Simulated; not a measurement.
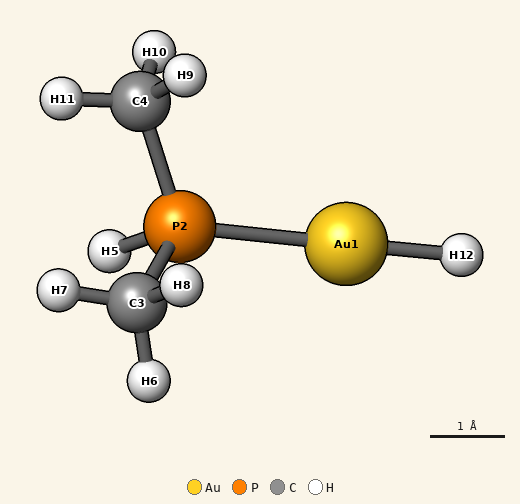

*The input geometry (ball-and-stick view, seen at a tilt; atoms are numbered from 1 in the order of the input). Sticks mark near contacts.*

Bond lengths as drawn: Au–H 1.61 Å, Au–P 2.34 Å, C–H 1.10 Å, C–P 1.84 Å and H–P 1.42 Å.

**Single-point calculation of C2H8AuP (charge +1)**

The run: single-point calculation of C2H8AuP (Au(PMe2H)H), charge +1, multiplicity 2. Method and program: UKS PBE-D4/def2-TZVP.

The geometry comes from this level: r2SCAN-D4/def2-SVP.

**Input file**
```yaml
crystal:
  periodic: [false, false, false]
  atoms:
    - {symbol: Au, position_ang: [-0.731066, 0.159605, -2.416297]}
    - {symbol: P, position_ang: [-0.511899, 0.110863, -0.083839]}
    - {symbol: C, position_ang: [0.031952, -1.488551, 0.633570]}
    - {symbol: C, position_ang: [0.644749, 1.341319, 0.634991]}
    - {symbol: H, position_ang: [-1.686500, 0.364826, 0.677771]}
    - {symbol: H, position_ang: [-0.692571, -2.270271, 0.361994]}
    - {symbol: H, position_ang: [0.124817, -1.439008, 1.729017]}
    - {symbol: H, position_ang: [1.003662, -1.761061, 0.195103]}
    - {symbol: H, position_ang: [1.642267, 1.187735, 0.196690]}
    - {symbol: H, position_ang: [0.308671, 2.352992, 0.364174]}
    - {symbol: H, position_ang: [0.708465, 1.256848, 1.730383]}
    - {symbol: H, position_ang: [-0.842549, 0.184703, -4.023566]}
basis:
  gaussian: {orbitals: def2-TZVP, initial_orbitals: start.molden}
total_charge: 1
magnetization: {spin_polarized: true, initial_magnetization: 1}
hamiltonian: {xc: pbe, dispersion: d4}
scf: {omitted_lower_state_checks: [starts]}
output: {orbitals: {seedname: orbitals}}
```

Run as:
```bash
dft run in.yaml --threads 4 --pin off --events-out ev --progress --plain --max-ram 3916MiB
```

**Log**
```
Functional definition: PBE
  name "PBE"
  cite "Perdew, Burke & Ernzerhof, Phys. Rev. Lett. 77, 3865 (1996) doi:10.1103/PhysRevLett.77.3865"
  parent pbe
  parameter kappa = 0.804
  parameter beta = 0.06672455060314922
  exchange = pbe_x(kappa = kappa, mu = beta*pi^2/3)
  correlation = pbe_c(beta = beta)
these checks for a lower state are left out or cut short: starts
1340 factors; their error is unknown
mean field evaluation 1: about -15174.0592 eV, gradient 7.2e0 eV
mean field evaluation 2: about -15174.1952 eV, gradient 2.6e-1 eV
mean field evaluation 4: about -15174.1738 eV, gradient 9.4e-2 eV
mean field evaluation 8: about -15174.1738 eV, gradient 1.5e-5 eV
mean field -15174.17380755 eV, -557.6406020029 hartree, gradient 1.5e-5 eV, S^2 0.753261; 0 other end points of the search recorded, 0 dependent functions left out
reference -15174.17385860 eV, -557.6406038789 hartree; 27, 26 occupied and 160, 161 virtual orbitals, 1340 factors
Total energy: -15174.42879129 eV, -557.6499724825 hartree
Checks for a lower state left out: starts
```

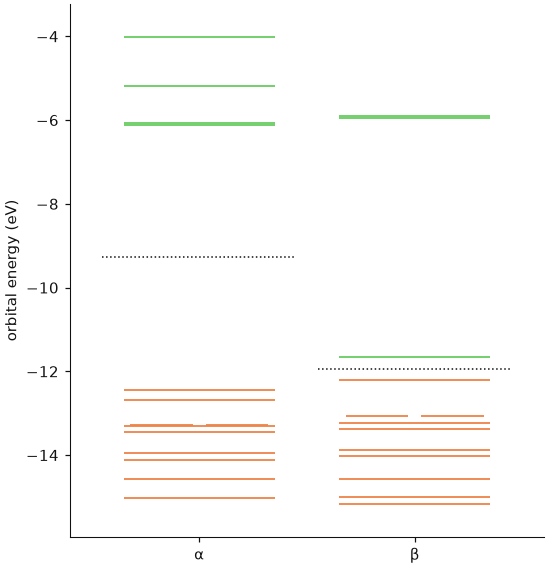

*Orbital energies near the frontier for α and β spins; the dotted line parts filled from empty levels, and levels within 0.02 eV of each other stand side by side.*

α: highest filled −12.44 eV, lowest empty −6.12 eV, 6.32 eV apart; β: highest filled −12.21 eV, lowest empty −11.67 eV, 0.54 eV apart.

**Summary**

- outcome: converged
- total energy: −15174.4288 eV
- mean-field energy: −15174.1739 eV
- dispersion energy: −0.2549 eV
- ⟨S²⟩: 0.753
- SCF solution under orbital rotations: stable
- HOMO (either spin): −12.21 eV
- LUMO (either spin): −11.67 eV
- hardware: 4 threads of Arm Neoverse V2, 95 GiB of memory available, shared host
- wall time: 3.4 s (CPU time 12 s)
- peak memory: 0.28 GiB
